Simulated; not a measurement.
**Single-point calculation of Ba8Ti8O23 (part 1 of 2)**

Ba8Ti8O23 (defect cell, 39 atoms in the cell), computed with DFT PBE, scalar-relativistic, plane waves, PAW, spin-polarised.

The structure derives from an entry of the Crystallography Open Database.

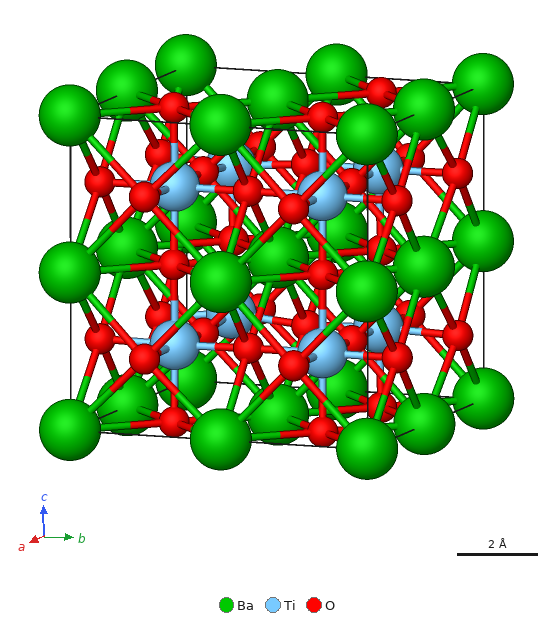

Figure 1. The structure as given in the input (ball-and-stick view of the cell of the calculation, seen slightly off an axis). An atom can appear more than once, as a periodic image.

Input:
```yaml
crystal:
  lattice:
    - [5.654733, 3.264762, 4.636787]
    - [-5.654733, 3.264762, 4.636787]
    - [0.0, -6.529523, 4.636787]
  atoms:
    - { symbol: Ba, position: [-0.0025792656, -0.0032219897, 0.0018015683], spin: 0.01 }
    - { symbol: Ba, position: [-0.0035017976, -0.0041035631, 0.5018121318] }
    - { symbol: Ba, position: [-0.0027307684, 0.5042831442, 0.0021230974], spin: 0.01 }
    - { symbol: Ba, position: [-0.0033639974, 0.5044499786, 0.5021375219] }
    - { symbol: Ba, position: [0.5049221672, -0.0033467895, 0.0018091], spin: 0.01 }
    - { symbol: Ba, position: [0.505065587, -0.0040026043, 0.501803455] }
    - { symbol: Ba, position: [0.5048883529, 0.5042768988, 0.0021051265], spin: 0.01 }
    - { symbol: Ba, position: [0.5051215785, 0.5045350095, 0.5021259783] }
    - { symbol: Ti, position: [0.2463585832, 0.24569075, 0.2669755021], spin: 0.17 }
    - { symbol: Ti, position: [0.2463103052, 0.245704178, 0.7367561664], spin: 0.16 }
    - { symbol: Ti, position: [0.2515618115, 0.7434277218, 0.2528958468], spin: 0.04 }
    - { symbol: Ti, position: [0.2515355159, 0.74353489, 0.7563484504], spin: 0.04 }
    - { symbol: Ti, position: [0.7441629302, 0.2509877609, 0.2473647434], spin: 0.04 }
    - { symbol: Ti, position: [0.7440594957, 0.2509907465, 0.7508500815], spin: 0.04 }
    - { symbol: Ti, position: [0.7514459816, 0.750866918, 0.2523347229], spin: 0.01 }
    - { symbol: Ti, position: [0.751386939, 0.7508943342, 0.7521564519], spin: 0.01 }
    - { symbol: O, position: [0.2589085532, 0.258209419, 0.5020570561], spin: 0.01 }
    - { symbol: O, position: [0.252748792, 0.7541241666, 0.0006249052], spin: 0.01 }
    - { symbol: O, position: [0.2523564373, 0.7539549039, 0.4998285024] }
    - { symbol: O, position: [0.7548528706, 0.2520192203, 0.0034925975], spin: 0.01 }
    - { symbol: O, position: [0.7546151241, 0.2517147979, 0.5042280318] }
    - { symbol: O, position: [0.7523838268, 0.7517349907, 0.0018382809] }
    - { symbol: O, position: [0.7527747996, 0.7520725708, 0.5018661022] }
    - { symbol: O, position: [0.0121327096, 0.2533708814, 0.2445800225], spin: -0.01 }
    - { symbol: O, position: [0.0120236251, 0.2533615689, 0.7599783514], spin: -0.01 }
    - { symbol: O, position: [0.0032990301, 0.7523288014, 0.251962697] }
    - { symbol: O, position: [0.0037246545, 0.7523019189, 0.7511821366] }
    - { symbol: O, position: [0.5035435801, 0.2527324295, 0.2461918454] }
    - { symbol: O, position: [0.5033465457, 0.2528294873, 0.7589534384] }
    - { symbol: O, position: [0.5028518786, 0.7522075249, 0.2520258768] }
    - { symbol: O, position: [0.5025842306, 0.7521906495, 0.7512022448] }
    - { symbol: O, position: [0.2539449871, 0.0115211556, 0.2437363746], spin: -0.01 }
    - { symbol: O, position: [0.254063537, 0.0113570426, 0.7593354312], spin: -0.01 }
    - { symbol: O, position: [0.2533734633, 0.5028724354, 0.2456026666] }
    - { symbol: O, position: [0.2535148974, 0.5026487774, 0.758239847] }
    - { symbol: O, position: [0.7530081836, 0.0029078206, 0.2527819068] }
    - { symbol: O, position: [0.7529434919, 0.0026305791, 0.7519297637] }
    - { symbol: O, position: [0.7528913166, 0.5018355065, 0.2526904836] }
    - { symbol: O, position: [0.7528420535, 0.5021036723, 0.7520179313] }
magnetization:
  spin_polarized: true
basis:
  ecutwfc: 420
  fft_grid_basis: typed
kpoints:
  mp_grid: { grid: [3, 3, 3] }
hamiltonian:
  xc: pbe
  pseudopotentials: { kind: paw }
scf:
  occupations: { method: gaussian, width: 0.05 }
  n_extra_bands: 15
output:
  forces: true
  stress: false
  eigenvalues: true
  bader: false
  write_density: false
  volumetric_format: npy
  populations: true
  band_densities:
    - { e_range: [-0.25, 0.25] }
    - { e_range: [-1.2, 0.0] }
    - { e_range: [0.0, 1.2] }
  dos:
    e_range: [-30, 8]
    de: 0.02
    method: { smearing: { sigma: 0.03, scheme: gaussian } }
    projected: { site_lists: { Ba: [Ba], O: [O], Ti: [Ti] } }
checkpoint:
  read: start.run
  write: ck
  compress: false
  write_wavefunctions: false
  write_every: 100000
```

Hardware: 4 threads of Arm Neoverse N1, 98 GiB of memory available, shared host.

Launch command:
```bash
dft run input.yaml --threads 4 --pin off --max-ram 10240MiB --backend cpu --events-out ev --progress --plain --runs-dir out
```

What the program printed:
```
Warning: the band count 172 (scf.n_extra_bands) hosts the net moment |M| = 0.5400 μB (N_el = 314) but caps the reachable moment at 2·n_bands − N_el = 30.0000 μB, below the 197 bands that the automatic rule leaves for it — a moment growing past the seed, or the majority channel's smearing tail, pins there with fewer empty majority states than that count leaves; raise or omit scf.n_extra_bands unless the cap is intended
Warning: checkpoint.read: spin seed differs: saved 2dd5dc42b5d9…, current 710aa92c8ed3…; the loaded state replaces the seed-built initial guess (but the starting_ns of a DFT+U solve that opens without the state's occupation matrices), so the run may converge into the producing seed's basin, or, where the symmetry group that follows from this deck's starting moments and starting_ns does not hold the saved magnetisation, lose that magnetisation at its first build. Where atoms have moved since the state was saved, this difference can also decide whether moments are moved with them. A self-consistent run of this deck without the state starts from its starting moments and, under a DFT+U term, its starting_ns
scf.n_extra_bands = 15 over 157 filled bands (N_el = 314.0): the run solves 172 bands
Engine: dft, aarch64-unknown-linux-gnu
Pseudopotentials: kind: paw
Pseudopotential: Ba, paw, valence charge 10, recommended cutoff 420 eV (normal), Ba.paw
Pseudopotential: Ti, paw, valence charge 12, recommended cutoff 420 eV (normal), Ti.paw
Pseudopotential: O, paw, valence charge 6, recommended cutoff 420 eV (normal), O.paw
Functional definition: PBE
  parameter kappa = 0.804
  parameter beta = 0.06672455060314922
  exchange = pbe_x(kappa = kappa, mu = beta*pi^2/3)
  correlation = pbe_c(beta = beta)
Crystal: 39 atoms, lattice volume = 513.608 Å³
Basis set: ecut = 420 eV, 9993 PW (Γ), exchange–correlation on 108×108×108 points (8 copies of the dense FFT grid, shifted against one another)
Bands: 172, of which v1, the nominal top of the filled ones, is band 157 counted from 1 (156 counted from 0)
Symmetry: 1 space group operations
Space group: P1 (ITA 1), of the structure as read, at distance tolerance 8.0e-5 Å
Magnetic group: BNS 1.1 (UNI 1), of the structure as read, at distance tolerance 8.0e-5 Å
k-points: 14 of 27 (time reversal used)
Non-local potential: Ba, projectors of the file, l = 0: 3, l = 1: 2, l = 2: 2, l = 3: 2
Non-local potential: Ti, projectors of the file, l = 0: 3, l = 1: 2, l = 2: 3, l = 3: 1
Non-local potential: O, projectors of the file, l = 0: 2, l = 1: 2, l = 2: 1
PAW form: soft (Blöchl's): semilocal exchange-correlation on the pseudo side does not see the compensation charge
PAW one-centre angular grid: Ba, 194 points (default); XC on 64 Gauss nodes
PAW one-centre angular grid: Ti, 590 points (default); XC on 64 Gauss nodes
PAW one-centre angular grid: O, 110 points (default); XC on 64 Gauss nodes
Initial density: read from a saved state, or passed on in memory by an earlier SCF of this step, an earlier step, the calling program or the single point that the run made first
Stability of the state it starts from, as read at its close in the collinear treatment: not read negative (Ritz values of 1 − χ₀K, real part plus size of imaginary part, from 1.5 to 1.6, by its mixing steps under no symmetry); its run was given moments
Starting moments: Σ|m| = 0.62 μB on 19 of 39 sites; this step starts from the density that it was given
Initial wavefunctions: pseudopotential atomic-orbital guess
Functional: x = pbe(κ = 0.804, μ = 0.2195149727645171), c = pbe(β = 0.06672455060314922)
iter 1 solved again at ethr=5.29e-8 eV; its pass at ethr=3.10e-3 eV (dr2=1.66e-4 eV) is discarded
SCF iter   1: F=—  HF=-80706.600017 eV  |F-HF|=—  |Δ(HF+E_count)|=         —  Δρ=1.19e-6 (↑1.19e-6 ↓5.81e-7)  dr2=2.33e-8  dr2_m=1.02e-9  M=1.252 μB ∫|m|=1.383 μB  β_m=0.30  ethr=5.29e-8  ⟨swp⟩=4.1  Hψ=38558  notcnv=0
eigensolver tolerance schedule: the retry pair's looser diagonalisation over-reported the residual by 7128.67 of it (diagonalisation noise at 0.14 of the residual, at the tolerance the schedule requests for it); recorded, not acted on — ethr = c·dr2/N_el stays at c = 1.0e-1
preconditioner: auto → Kerker (q_TF=auto, 2.513 Å⁻¹)  [metal: Δε(μ)=0.004 eV  Ē_g=9.654 eV  σ=0.050 eV  W_gap=0.04  n_scr=146 (ndim 8)  ℏωp=25.1 eV  f_vac=0.000  D(μ)=2.54/eV (n_scr^D=6)]
spin=Collinear: Kerker preconditioning applied to the charge; magnetization (m = ρ↑ − ρ↓) channel mixes plain (no charge-response kernel on spin).
SCF iter   2: F=—  HF=-80706.600796 eV  |F-HF|=—  |Δ(HF+E_count)|=   7.80e-4  Δρ=3.80e-7 (↑3.59e-7 ↓3.80e-7)  dr2=7.42e-9  dr2_m=3.78e-11  M=1.252 μB ∫|m|=1.383 μB  β_m=0.33  ethr=7.42e-12  ⟨swp⟩=5.4  Hψ=22990  notcnv=0
SCF iter   3: F=-80706.600796 eV  HF=-80706.600796 eV  |F-HF|=2.30e-9  |Δ(HF+E_count)|=  7.28e-11  Δρ=2.87e-7 (↑2.87e-7 ↓2.83e-7)  dr2=5.30e-9  dr2_m=2.50e-11  M=1.252 μB ∫|m|=1.383 μB  ethr=2.36e-12  ⟨swp⟩=1.0  Hψ=9744  notcnv=0
SCF 1 converged in 3 iterations: F = -80706.600796 eV  dr2 = 5.30e-9
  greatest PAW one-centre occupation: 0.999 electrons in one spin orbital (limit 2), on the Ti atom at site 10 (counted from 0), in its partial waves of l = 0
NSCF: frozen V_eff on 14 k-points
SCF converged after 3 iterations
Magnetization: 1.2522 μB (157.6261 up, 156.3739 down)
Absolute magnetization: 1.3844 μB (∫|ρ↑−ρ↓|, with the PAW one-centre terms)
Spin contamination: 0.0094 ħ² per cell (⟨S²⟩ above its minimum at these occupations)
Per-site moments (μB) at R_I (Å): [(0.0075539125728838405, 1.1464057042556484), (0.0008416917047998408, 1.1404810544444377), (0.0098098086668029, 1.1484307846135897), (0.0004895494487502885, 1.1464580620184481), (0.009801190218578882, 1.1485295769956791), (0.0004919665428110942, 1.1468086196324658), (0.011680525895296924, 1.1548167218679042), (0.0007656814384311407, 1.1521585727979686), (0.1699344571980451, 0.7778305137153642), (0.16340692013541555, 0.7773056480830708), (0.03912183024387655, 0.795104602046237), (0.03912462295956841, 0.7957740006488168), (0.0396323267731812, 0.7949024811959058), (0.03810691575862833, 0.7955676336682015), (0.006676518817555148, 0.8212247769190063), (0.006030846586151589, 0.8218730430750163), (0.008510845366763489, 0.7773056480830708), (0.007093641520849734, 0.8078377804864594), (-0.0021449281912151084, 0.8165851300703981), (0.007074996170973439, 0.8062942298801606), (-0.002111572817264141, 0.8153510471601242), (0.004369916081499425, 0.8248436924962431), (-0.0003908721541932029, 0.8243633256299193), (-0.007131656640798821, 0.7778305137153642), (-0.006256304968966873, 0.7778800936260942), (-0.0016752318345457334, 0.8205849967312334), (-0.0016464157303735865, 0.8192888843976476), (-0.00013503708856214467, 0.7949024811959058), (0.0007192698454323965, 0.7955676336682015), (-0.0015690786167831124, 0.8212247769190063), (-0.0015270641759464177, 0.821924973204151), (-0.006860510199966374, 0.7779141797963204), (-0.006525100152807781, 0.7778875628608761), (0.0005301065954591214, 0.795104602046237), (1.0630723372450684e-5, 0.7957740006488168), (-0.0016944450355432987, 0.820107265671372), (-0.0015974160582147565, 0.8208883713847103), (-0.001604964009669999, 0.8226643349820332), (-0.0014930023461468271, 0.8218730430750163)]
Free energy (F): -80706.600796 eV
Harris-Foulkes:  -80706.600796 eV  (|F-HF|=2.30e-9)
Internal energy: -80706.597617 eV  (E = F + TS)
E sigma→0 (E₀):  -80706.599207 eV
Entropy (-TS):   -0.003180 eV (-0.082 meV/atom)
Fermi energy:    12.455788 eV
--- Per-component energies (eV) ---
  E_band       = -1160.519040
  E_kinetic    = 7591.373069
  E_local      = -17001.703778  (includes V_loc(G=0)·N_el)
  E_nonlocal   = 1587.210451
  E_hartree    = 6689.673446
  E_xc         = -3857.912599
  E_vxc        = -4275.013560  (∫ρ·V_xc dr)
  E_paw        = -53802.394749  (= ΣΔE_a)
  E_vpaw       = -2441.788348  (= ΣTr[D̂ρ^β])
  E_aug_tail   = 0.056959  (compensation charges beyond the density's cutoff)
  E_ewald      = -21912.900416
  E_smearing   = -0.003180  (= −TS)
  E_closure    = -0.000000  (closes the sum)
  Σ components = -80706.600796   (vs F -80706.600796, Δ=0.00e0)
--- Forces (eV/Å), atoms counted from 1 ---
  atom   1  Ba     0.00051475    -0.00029343     0.00720385
  atom   2  Ba     0.00102064     0.00470385     0.00477501
  atom   3  Ba     0.00332689     0.00394900     0.00401451
  atom   4  Ba     0.00139600    -0.00074640    -0.00037749
  atom   5  Ba    -0.00315083    -0.00075026     0.00504165
  atom   6  Ba    -0.00195638     0.00053097     0.00022786
  atom   7  Ba     0.00002957    -0.00279559    -0.00359754
  atom   8  Ba     0.00188703     0.00199194     0.00152036
  atom   9  Ti    -0.00175101     0.00020367     0.00208183
  atom  10  Ti    -0.00132041     0.00040928     0.00464515
  atom  11  Ti    -0.00031071     0.03495160    -0.01701600
  atom  12  Ti     0.00365664     0.01920973     0.00170097
  atom  13  Ti    -0.00207221    -0.00647621     0.01668928
  atom  14  Ti    -0.00040872    -0.01820012     0.02598108
  atom  15  Ti     0.00375703     0.01112518    -0.00270130
  atom  16  Ti     0.00292023     0.00285308    -0.00091415
  atom  17  O      0.00082323    -0.00659852    -0.01724050
  atom  18  O     -0.00384147     0.00810966    -0.01379090
  atom  19  O      0.00089733    -0.02220085     0.01210118
  atom  20  O      0.00350437    -0.00693430    -0.00136706
  atom  21  O     -0.00306892     0.00821198    -0.01006477
  atom  22  O     -0.00046419    -0.00310194    -0.00133754
  atom  23  O     -0.00002542    -0.00278711     0.00145391
  atom  24  O     -0.00317503    -0.00305248    -0.00247063
  atom  25  O     -0.00706110     0.00141941    -0.00330744
  atom  26  O      0.00280148    -0.00534823     0.00963095
  atom  27  O     -0.01142049    -0.01055293    -0.00022634
  atom  28  O     -0.01110414    -0.00025701    -0.00758473
  atom  29  O     -0.00920523    -0.00035329    -0.00408072
  atom  30  O     -0.00924109    -0.00894840    -0.00132131
  atom  31  O     -0.00167083    -0.00493609     0.00759386
  atom  32  O      0.00667749    -0.00387785     0.00334467
  atom  33  O      0.00815878     0.00095107    -0.00813744
  atom  34  O      0.00820019    -0.00012356     0.00120410
  atom  35  O      0.00820065    -0.00749753    -0.00083165
  atom  36  O      0.00752095     0.00311186    -0.00692314
  atom  37  O     -0.00006466     0.00725323    -0.00110001
  atom  38  O     -0.00055917     0.00435181     0.00121479
  atom  39  O      0.00658152     0.00247543    -0.00618271
  max |Σ_I F_I| component: 1.48e-4 eV/Å
```

The run behind this (39 atoms in its input, 3 SCF iterations) took 8.9 min on 4 threads of Arm Neoverse N1. The machine was shared, and the program was a development build.
